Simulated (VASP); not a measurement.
# YNi5: cell size against the level of theory

Which functional gives the lattice of YNi5 as experiment finds it, and is a dearer one worth its cost? The levels: PBEsol, LDA, PBE, r2SCAN and PBEsol + D3(BJ). The start is a cell from a database of measured crystal structures.

Program: VASP 6.6.1. Level of theory: PBEsol, spin-polarised from a ferromagnetic start; plane waves and PAW (Y_sv, Ni), in the first sound run; inputs show where later runs differ. Results are calculated unless marked as measured.

## (1) The structure

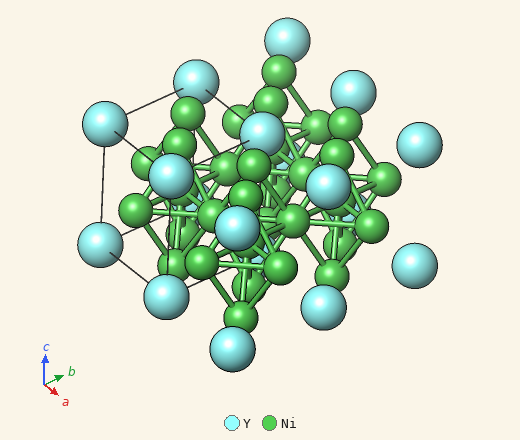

The cell as given, slightly off an axis (yttrium teal, nickel green). 2×2×1 cells are drawn. Some periodic images of atoms are drawn too.

## (2) Relaxation with PBEsol

Properties are meant for the cell that this level of theory prefers, so cell and atoms are relaxed first (ISIF = 3) until forces and stress are small; EDIFFG sets the threshold. PBEsol restores the gradient expansion of exchange and is tuned for the cells of solids.

Contents of INCAR:

```
SYSTEM = YNi5
PREC = Accurate
ENCUT = 520
EDIFF = 1E-06
NELM = 100
ISMEAR = -1
SIGMA = 0.05
LREAL = .FALSE.
ALGO = Normal
GGA = PS
NBANDS = 43
ISPIN = 2
MAGMOM = 0 1 1 1 1 1
LASPH = .TRUE.
LMAXMIX = 4
LORBIT = 11
LWAVE = .FALSE.
LCHARG = .FALSE.
KPAR = 2
IBRION = 2
NSW = 60
ISIF = 3
EDIFFG = -0.01
```

Contents of POSCAR:

```
YNi5
1.0
    4.8670000000      0.0000000000      0.0000000000
   -2.4335000000      4.2149456402      0.0000000000
    0.0000000000      0.0000000000      3.9730000000
Y Ni
1 5
Direct
    0.0000000000      0.0000000000      0.0000000000
    0.3333333333      0.6666666667      0.0000000000
    0.6666666667      0.3333333333      0.0000000000
    0.5000000000      0.0000000000      0.5000000000
    0.5000000000      0.5000000000      0.5000000000
    0.0000000000      0.5000000000      0.5000000000
```

Contents of KPOINTS:

```
Automatic mesh
0
Gamma
5 5 6
0 0 0
```

The projector-augmented-wave data sets are Y_sv and Ni (PBE family, release 64).

Run with:

```bash
mpirun -np 2 vasp_std
```

The log of the run:

```text
[banner, memory and clock lines left out]
running    2 mpi-ranks, on    1 nodes
 distrk:  each k-point on    1 cores,    2 groups
 distr:  one band on    1 cores,    1 groups

 POSCAR found type information on POSCAR Y Ni
 POSCAR found :  2 types and       6 ions
|                                                                             |
|               ----> ADVICE to this user running VASP <----                  |
|                                                                             |
|     You enforced a specific xc type in the INCAR file but a different       |
|     [... a line on the potential file left out ...]
|     I HOPE YOU KNOW WHAT YOU ARE DOING!                                     |
|                                                                             |

 LDA part: xc-table for (Slater+PW92), standard interpolation
 POSCAR, INCAR and KPOINTS ok, starting setup
 FFT: planning ... GRIDC
 FFT: planning ... GRID_SOFT
 FFT: planning ... GRID
 WAVECAR not read
 entering main loop
       N       E                     dE             d eps       ncg     rms          rms(c)
DAV:   1     0.466127171207E+03    0.46613E+03   -0.27298E+04  3440   0.189E+03
DAV:   2    -0.520856245722E+01   -0.47134E+03   -0.44897E+03  3440   0.399E+02
DAV:   3    -0.443234553835E+02   -0.39115E+02   -0.36021E+02  3788   0.136E+02
DAV:   4    -0.459973592468E+02   -0.16739E+01   -0.16562E+01  5086   0.238E+01
DAV:   5    -0.460326746493E+02   -0.35315E-01   -0.35278E-01  4435   0.295E+00    0.524E+01
DAV:   6    -0.513763321739E+02   -0.53437E+01   -0.87305E+01  3928   0.126E+02    0.345E+01
DAV:   7    -0.419229845883E+02    0.94533E+01   -0.43589E+01  4105   0.110E+02    0.231E+01
DAV:   8    -0.409255079098E+02    0.99748E+00   -0.11718E+01  4594   0.765E+01    0.226E+01
DAV:   9    -0.395122918739E+02    0.14132E+01   -0.91236E+00  4874   0.428E+01    0.119E+01
DAV:  10    -0.393667159221E+02    0.14558E+00   -0.14872E+00  4567   0.183E+01    0.486E+00
DAV:  11    -0.393804962667E+02   -0.13780E-01   -0.30518E-01  4075   0.631E+00    0.173E+00
DAV:  12    -0.393787053254E+02    0.17909E-02   -0.23113E-02  4542   0.200E+00    0.732E-01
DAV:  13    -0.393804994977E+02   -0.17942E-02   -0.68384E-03  5303   0.149E+00    0.615E-01
DAV:  14    -0.393810926761E+02   -0.59318E-03   -0.19639E-03  4283   0.586E-01    0.477E-01
DAV:  15    -0.393811223181E+02   -0.29642E-04   -0.20678E-04  3775   0.113E-01    0.480E-01
DAV:  16    -0.393819032287E+02   -0.78091E-03   -0.18677E-04  4094   0.259E-01    0.558E-01
DAV:  17    -0.393836605954E+02   -0.17574E-02   -0.10475E-03  4106   0.392E-01    0.916E-01
DAV:  18    -0.393852393729E+02   -0.15788E-02   -0.22502E-03  4625   0.477E-01    0.170E+00
DAV:  19    -0.393858048842E+02   -0.56551E-03   -0.92883E-04  3841   0.234E-01    0.185E+00
DAV:  20    -0.393851426740E+02    0.66221E-03   -0.13662E-04  4500   0.132E-01    0.187E+00
DAV:  21    -0.393846250044E+02    0.51767E-03   -0.96373E-05  4119   0.102E-01    0.187E+00
DAV:  22    -0.393840849466E+02    0.54006E-03   -0.72036E-05  4180   0.922E-02    0.185E+00
DAV:  23    -0.393838221395E+02    0.26281E-03   -0.29529E-05  4461   0.485E-02    0.184E+00
DAV:  24    -0.393831933954E+02    0.62874E-03   -0.85987E-05  4004   0.112E-01    0.185E+00
DAV:  25    -0.393818516594E+02    0.13417E-02   -0.44898E-04  4066   0.246E-01    0.182E+00
DAV:  26    -0.393825102943E+02   -0.65863E-03   -0.13995E-04  3970   0.160E-01    0.185E+00
DAV:  27    -0.393830543570E+02   -0.54406E-03   -0.81922E-05  4161   0.106E-01    0.189E+00
DAV:  28    -0.393795600218E+02    0.34943E-02   -0.30403E-03  3981   0.711E-01    0.171E+00
DAV:  29    -0.393783926736E+02    0.11673E-02   -0.90746E-04  4501   0.269E-01    0.145E+00
DAV:  30    -0.393768124646E+02    0.15802E-02   -0.12931E-03  4127   0.448E-01    0.105E+00
DAV:  31    -0.393774021910E+02   -0.58973E-03   -0.83081E-04  4026   0.359E-01    0.944E-01
DAV:  32    -0.393763395147E+02    0.10627E-02   -0.72476E-03  4010   0.111E+00    0.516E-01
DAV:  33    -0.393762408229E+02    0.98692E-04   -0.72431E-04  3999   0.289E-01    0.438E-01
DAV:  34    -0.393760941549E+02    0.14667E-03   -0.75923E-04  4025   0.326E-01    0.400E-01
DAV:  35    -0.393761902101E+02   -0.96055E-04   -0.69232E-04  4047   0.360E-01    0.211E-01
DAV:  36    -0.393761179137E+02    0.72296E-04   -0.18478E-04  4045   0.142E-01    0.771E-02
DAV:  37    -0.393760738857E+02    0.44028E-04   -0.41510E-04  4041   0.236E-01    0.486E-02
DAV:  38    -0.393760698359E+02    0.40498E-05   -0.62733E-05  3975   0.955E-02    0.469E-02
DAV:  39    -0.393760723475E+02   -0.25116E-05   -0.30185E-06  2962   0.191E-02    0.381E-02
DAV:  40    -0.393760692248E+02    0.31227E-05   -0.10237E-05  3632   0.419E-02    0.276E-02
DAV:  41    -0.393760714639E+02   -0.22391E-05   -0.75434E-06  3514   0.301E-02    0.158E-02
DAV:  42    -0.393760696557E+02    0.18082E-05   -0.53525E-06  2840   0.295E-02    0.502E-03
DAV:  43    -0.393760704411E+02   -0.78532E-06   -0.53182E-06  3144   0.249E-02
   1 F= -.39376070E+02 E0= -.39338515E+02  d E =-.393761E+02  mag=     0.0031
 curvature:   0.00 expect dE= 0.000E+00 dE for cont linesearch  0.000E+00
 trial: gam= 0.00000 g(F)=  0.678E-47 g(S)=  0.300E+00 ort = 0.000E+00 (trialstep = 0.100E+01)
 search vector abs. value=  0.300E+00
 bond charge predicted
       N       E                     dE             d eps       ncg     rms          rms(c)
DAV:   1    -0.486187505194E+02   -0.92427E+01   -0.88187E+01  4168   0.909E+01    0.348E+01
DAV:   2    -0.543206127689E+02   -0.57019E+01   -0.10503E+02  3970   0.133E+02    0.427E+01
DAV:   3    -0.397887416237E+02    0.14532E+02   -0.46303E+01  3986   0.758E+01    0.104E+01
DAV:   4    -0.399338344677E+02   -0.14509E+00   -0.55019E+00  4374   0.430E+01    0.824E+00
DAV:   5    -0.394608626038E+02    0.47297E+00   -0.24035E+00  5072   0.276E+01    0.433E+00
DAV:   6    -0.393923991739E+02    0.68463E-01   -0.37949E-01  5838   0.746E+00    0.386E+00
DAV:   7    -0.393900654905E+02    0.23337E-02   -0.70337E-02  5790   0.208E+00    0.128E+00
DAV:   8    -0.393897520732E+02    0.31342E-03   -0.22867E-02  5486   0.199E+00    0.904E-01
DAV:   9    -0.393891174232E+02    0.63465E-03   -0.36722E-03  4848   0.401E-01    0.321E-01
DAV:  10    -0.393892422197E+02   -0.12480E-03   -0.93650E-04  5126   0.229E-01    0.280E-01
DAV:  11    -0.393892214731E+02    0.20747E-04   -0.24288E-04  5396   0.146E-01    0.387E-02
DAV:  12    -0.393892185864E+02    0.28867E-05   -0.34537E-05  3980   0.392E-02    0.365E-02
DAV:  13    -0.393892178989E+02    0.68749E-06   -0.21687E-06  3144   0.104E-02
   2 F= -.39389218E+02 E0= -.39355259E+02  d E =-.131475E-01  mag=     0.0059
[... from here on, the cycles between the ionic steps are left out ...]
   3 F= -.39458849E+02 E0= -.39423293E+02  d E =-.827789E-01  mag=     0.0229
   4 F= -.39458112E+02 E0= -.39422385E+02  d E =-.820420E-01  mag=     0.0016
   5 F= -.39458619E+02 E0= -.39422965E+02  d E =-.825482E-01  mag=     0.0052
   6 F= -.39458757E+02 E0= -.39423141E+02  d E =-.826867E-01  mag=     0.0185
   7 F= -.39460096E+02 E0= -.39424623E+02  d E =-.133873E-02  mag=     0.0006
   8 F= -.39460301E+02 E0= -.39424898E+02  d E =-.154339E-02  mag=     0.0020
   9 F= -.39460133E+02 E0= -.39424872E+02  d E =0.167049E-03  mag=     0.0128
  10 F= -.39460355E+02 E0= -.39425003E+02  d E =-.541347E-04  mag=    -0.0002
  11 F= -.39460350E+02 E0= -.39424981E+02  d E =-.493051E-04  mag=    -0.0004
 curvature:  -0.11 expect dE=-0.173E-04 dE for cont linesearch -0.160E-04
 ZBRENT: bisectioning
 opt :   0.1126  next Energy=   -39.460379 (dE=-0.787E-04)
 bond charge predicted
       N       E                     dE             d eps       ncg     rms          rms(c)
DAV:   1    -0.394605288313E+02   -0.17901E-03   -0.17254E-03  4063   0.430E-01    0.162E-01
DAV:   2    -0.394607346308E+02   -0.20580E-03   -0.24220E-03  4044   0.593E-01    0.222E-01
DAV:   3    -0.394603494776E+02    0.38515E-03   -0.93089E-04  4014   0.458E-01    0.603E-02
DAV:   4    -0.394603380406E+02    0.11437E-04   -0.16240E-04  4070   0.246E-01    0.257E-02
DAV:   5    -0.394603314487E+02    0.65919E-05   -0.22952E-05  5864   0.611E-02    0.189E-02
DAV:   6    -0.394603315045E+02   -0.55770E-07   -0.17261E-06  2896   0.969E-03
  12 F= -.39460332E+02 E0= -.39424947E+02  d E =-.309759E-04  mag=    -0.0010
 curvature:  -0.21 expect dE=-0.458E-05 dE for cont linesearch -0.316E-05
 trial: gam= 0.00000 g(F)=  0.211E-46 g(S)=  0.222E-04 ort =-0.874E-04 (trialstep = 0.823E+00)
 search vector abs. value=  0.222E-04
 reached required accuracy - stopping structural energy minimisation
```

The job ended after 7.3 min (2 MPI ranks of AMD EPYC 9R45, shared host; peak memory 0.56 GiB; 15 min of CPU time).

Lines that name or quote the potential files are left out of all logs, and their timing lines are given in words.

OUTCAR, selected parts (step 2):

```text
ion  position               nearest neighbor table
   1  0.000  0.000  0.000-   2 2.81   3 2.81   2 2.81   3 2.81   3 2.81   2 2.81   5 3.14   6 3.14
                             5 3.14   6 3.14   6 3.14   6 3.14   5 3.14   5 3.14   4 3.14   4 3.14
   2  0.333  0.667  0.000-   4 2.43   4 2.43   6 2.43   6 2.43   5 2.43   5 2.43   3 2.81   1 2.81
                             3 2.81   1 2.81   1 2.81   3 2.81
   3  0.667  0.333  0.000-   4 2.43   4 2.43   6 2.43   6 2.43   5 2.43   5 2.43   2 2.81   1 2.81
                             2 2.81   1 2.81   1 2.81   2 2.81
   4  0.500  0.000  0.500-   2 2.43   3 2.43   2 2.43   3 2.43   5 2.43   6 2.43   5 2.43   6 2.43
                             1 3.14   1 3.14   1 3.14   1 3.14
   5  0.500  0.500  0.500-   2 2.43   3 2.43   2 2.43   3 2.43   4 2.43   4 2.43   6 2.43   6 2.43
                             1 3.14   1 3.14   1 3.14   1 3.14
   6  0.000  0.500  0.500-   2 2.43   3 2.43   2 2.43   3 2.43   4 2.43   4 2.43   5 2.43   5 2.43
                             1 3.14   1 3.14   1 3.14   1 3.14

  LATTYP: Found a hexagonal cell.
 ALAT       =     4.8670000000
 C/A-ratio  =     0.8163139511

 Subroutine GETGRP returns: Found 24 space group operations
 (whereof 24 operations were pure point group operations)

The static configuration has the point symmetry D_6h.

 Found     20 irreducible k-points:

   k-points           NKPTS =     20   k-points in BZ     NKDIM =     20   number of bands    NBANDS=     43

   dimension x,y,z NGX =    36 NGY =   36 NGZ =   30
   dimension x,y,z NGXF=    72 NGYF=   72 NGZF=   60

   ENCUT  =  520.0 eV  38.22 Ry    6.18 a.u.   9.05  9.05  7.39*2*pi/ulx,y,z

   NELECT =      61.0000    total number of electrons

 k-points in reciprocal lattice and weights: Automatic mesh
   0.00000000  0.00000000  0.00000000       0.007
   0.20000000  0.00000000  0.00000000       0.040
   0.40000000  0.00000000  0.00000000       0.040
   0.20000000  0.20000000  0.00000000       0.040
   0.40000000  0.20000000  0.00000000       0.040
   0.00000000  0.00000000  0.16666667       0.013
   0.20000000  0.00000000  0.16666667       0.080
   0.40000000  0.00000000  0.16666667       0.080
   0.20000000  0.20000000  0.16666667       0.080
[...]
0.20000000  0.20000000  0.50000000       0.040
   0.40000000  0.20000000  0.50000000       0.040

 average (electrostatic) potential at core
       1 -31.9060       2 -83.1519       3 -83.1519       4 -83.2760       5 -83.2760
       6 -83.2760

 E-fermi :   7.6436

 spin component 1
 k-point     1 :       0.0000    0.0000    0.0000
  band No.  band energies     occupation
    ...
     23       6.7715      1.00000
     24       6.7715      1.00000
     25       6.8283      1.00000
     26       7.0344      0.99999
     27       7.0344      0.99999
     28       7.8097      0.03481
     29       7.8097      0.03481
     30       7.8540      0.01466
     31       8.9783      0.00000
     32       9.1798      0.00000
    ...

 k-point     2 :       0.2000    0.0000    0.0000
  band No.  band energies     occupation
    ...
     25       6.8078      1.00000
     26       6.9744      1.00000
     27       7.0127      1.00000
     28       7.2154      0.99981
     29       7.4647      0.97285
     30       7.6575      0.43113
     31       7.8089      0.03541
     32       8.8652      0.00000
     33       9.1580      0.00000
     34       9.4954      0.00000
    ...

 k-point     3 :       0.4000    0.0000    0.0000
  band No.  band energies     occupation
    ...
     26       6.7509      1.00000
     27       6.8799      1.00000
     28       6.9317      1.00000
     29       6.9450      1.00000
     30       7.1123      0.99998
     31       7.8077      0.03618
     32       8.1089      0.00009
     33       9.3298      0.00000
     34       9.7809      0.00000
     35      10.5477      0.00000
    ...

 k-point     4 :       0.2000    0.2000    0.0000
  band No.  band energies     occupation
    ...
     26       6.8665      1.00000
     27       6.8681      1.00000
     28       6.8909      1.00000
     29       7.0454      0.99999
     30       7.3926      0.99345
     31       7.8059      0.03750
     32       7.8231      0.02685
     33       9.4781      0.00000
     34       9.8205      0.00000
     35      10.7024      0.00000
    ...

 k-point     5 :       0.4000    0.2000    0.0000
  band No.  band energies     occupation
    ...
     27       6.7891      1.00000
     28       6.8944      1.00000
     29       7.0644      0.99999
     30       7.0778      0.99999
     31       7.5882      0.75200
     32       7.8035      0.03926
     33       9.5088      0.00000
     34      10.1397      0.00000
     35      10.6506      0.00000
     36      10.7934      0.00000
    ...

 k-point     6 :       0.0000    0.0000    0.1667
  band No.  band energies     occupation
    ...
     25       6.8159      1.00000
     26       7.0627      0.99999
     27       7.0627      0.99999
     28       7.4748      0.96693
     29       7.4748      0.96693
     30       7.8142      0.03191
     31       7.8541      0.01464
     32       8.9374      0.00000
     33       9.0110      0.00000
     34       9.0110      0.00000
    ...

  Total        0.0367025      0.0367025      0.0080682      0.0000000     -0.0000000     -0.0000000
  in kB        0.7533760      0.7533760      0.1656117      0.0000000     -0.0000000     -0.0000000
  external PRESSURE =       0.5574546 kB  Pullay stress =       0.0000000 kB

  energy-cutoff  :      520.00
  volume of cell :       78.05
      direct lattice vectors                 reciprocal lattice vectors
     4.818031480  0.000000000  0.000000000     0.207553646  0.119831153  0.000000000
    -2.409015740  4.172537658 -0.000000000    -0.000000000  0.239662307  0.000000000
     0.000000000 -0.000000000  3.882617139    -0.000000000  0.000000000  0.257558230

 POSITION                                       TOTAL-FORCE (eV/Angst)
 -----------------------------------------------------------------------------------
      0.00000      0.00000      0.00000         0.000000      0.000000     -0.000000
     -0.00000      2.78169     -0.00000         0.000000     -0.000000      0.000000
      2.40902      1.39085     -0.00000        -0.000000      0.000000     -0.000000
      2.40902     -0.00000      1.94131         0.000000      0.000000     -0.000000
      1.20451      2.08627      1.94131         0.000000     -0.000000     -0.000000
     -1.20451      2.08627      1.94131         0.000000      0.000000     -0.000000
 -----------------------------------------------------------------------------------
    total drift:                                0.000000      0.000000      0.000000

  FREE ENERGIE OF THE ION-ELECTRON SYSTEM (eV)
  ---------------------------------------------------
  free  energy   TOTEN  =       -39.4603315045 eV

  energy  without entropy=      -39.3895617728  energy(sigma->0) =      -39.42494664

 reached required accuracy - stopping structural energy minimisation

 total charge
# of ion       s       p       d       f       tot
--------------------------------------------------
    1        2.227   6.434   1.050   0.062   9.773
    2        0.555   0.488   8.389   0.000   9.431
    3        0.555   0.488   8.389   0.000   9.431
    4        0.554   0.511   8.343   0.000   9.408
    5        0.554   0.511   8.343   0.000   9.408
    6        0.554   0.511   8.343   0.000   9.408
--------------------------------------------------
tot          4.999   8.943  42.856   0.062  56.860

 magnetization (x)
# of ion       s       p       d       f       tot
--------------------------------------------------
    1        0.000   0.000   0.000   0.000   0.000
    2        0.000   0.000  -0.000   0.000  -0.000
    3        0.000   0.000  -0.000   0.000  -0.000
    4        0.000   0.000  -0.000   0.000  -0.000
    5        0.000   0.000  -0.000   0.000  -0.000
    6        0.000   0.000  -0.000   0.000  -0.000
--------------------------------------------------
tot          0.000   0.000  -0.001   0.000  -0.001

[... 6 further parts left out ...]
```

The moments of the start collapse, so the state is non-magnetic; other starts or orders were not tried. The k-mesh is coarse for a metal. The PAW data sets were made with PBE, which is usual practice but a small mismatch for other functionals. The run keeps the 24 symmetry operations of its start, so it cannot find a distortion of lower symmetry.

Relaxation path:

| step | energy less that of the first step (eV) | largest force (eV/Å) | pressure (GPa) | volume (Å³) |
| --- | --- | --- | --- | --- |
| 1 | 0.0000 | 0.0000 | -6.81 | 81.50 |
| 2 | -0.0131 | 0.0000 | 7.67 | 74.87 |
| 3 | -0.0828 | 0.0000 | 0.83 | 77.92 |
| 4 | -0.0820 | 0.0000 | -0.49 | 78.23 |
| 5 | -0.0825 | 0.0000 | -0.10 | 78.09 |
| 6 | -0.0827 | 0.0000 | -0.21 | 78.02 |
| 7 | -0.0840 | 0.0000 | -0.15 | 78.06 |
| 8 | -0.0842 | 0.0000 | -0.29 | 78.08 |
| 9 | -0.0841 | 0.0000 | 0.44 | 77.82 |
| 10 | -0.0843 | 0.0000 | 0.17 | 77.99 |
| 11 | -0.0843 | 0.0000 | 0.16 | 78.02 |
| 12 | -0.0843 | 0.0000 | 0.06 | 78.05 |

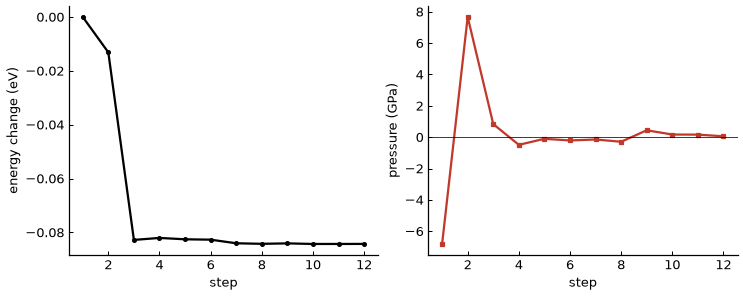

Energy and pressure along the relaxation.

| conventional cell, symmetrised | before | after | change |
| --- | --- | --- | --- |
| a (Å) | 4.867 | 4.818 | -1.0 % |
| b (Å) | 4.867 | 4.818 | -1.0 % |
| c (Å) | 3.973 | 3.883 | -2.3 % |
| volume (Å³/atom) | 13.58 | 13.01 | -4.2 % |

The relaxed structure:

```xyz
6
Lattice="4.8180 0.0000 0.0000 -2.4090 4.1725 0.0000 0.0000 0.0000 3.8826" Properties=species:S:1:pos:R:3 pbc="T T T"
Y     0.0000    0.0000    0.0000
Ni    0.0000    2.7817    0.0000
Ni    2.4090    1.3908    0.0000
Ni    2.4090    0.0000    1.9413
Ni    1.2045    2.0863    1.9413
Ni   -1.2045    2.0863    1.9413
```

This step gave:

| Quantity | Value |
| --- | --- |
| electrons | 61 |
| bands | 43 |
| irreducible k-points | 20 |
| symmetry operations | 24 |
| free energy (TOTEN) | -39.46 eV |
| energy at zero smearing | -39.42 eV |
| Fermi energy | 7.644 eV |
| pressure | 0.05575 GPa |
| moment of the cell, from the last line of the log | 0 μB |
| metallic | yes |
| SCF cycles over all ionic steps | 147 |

The spin moment in the PAW sphere vanishes on all atoms.

It ends with forces that vanish by symmetry and a pressure of 0.06 GPa. The volume lies -4.2 % from that of the database's start, which holds the thermal and zero-point expansion of its experiment. The conventional cell has a = 4.818 and c = 3.883 Å. The moments are lost on the way, which shrinks a magnet's cell; a magnetic solution may have been missed.

[end of part 1 of 3]

[Lines on the potential files, build, host, timing and source positions are cut from VASP's logs without a mark.]

[Logs are printed without paths, hosts, clocks, repeated set-up lines and the standing remarks that a program may print on its own settings, such as how far it seeks lower states.]

[Hosts, paths, dates, database ids (printed as entryN), source tags and the programs' standing remarks are cut or masked in the printed files.]

[A measured line is paired with the nearest computed mode of its activity, which favours agreement.]

[In band tables of VASP the shares of atoms and orbitals are scaled to a sum of 1 inside the atoms' spheres.]
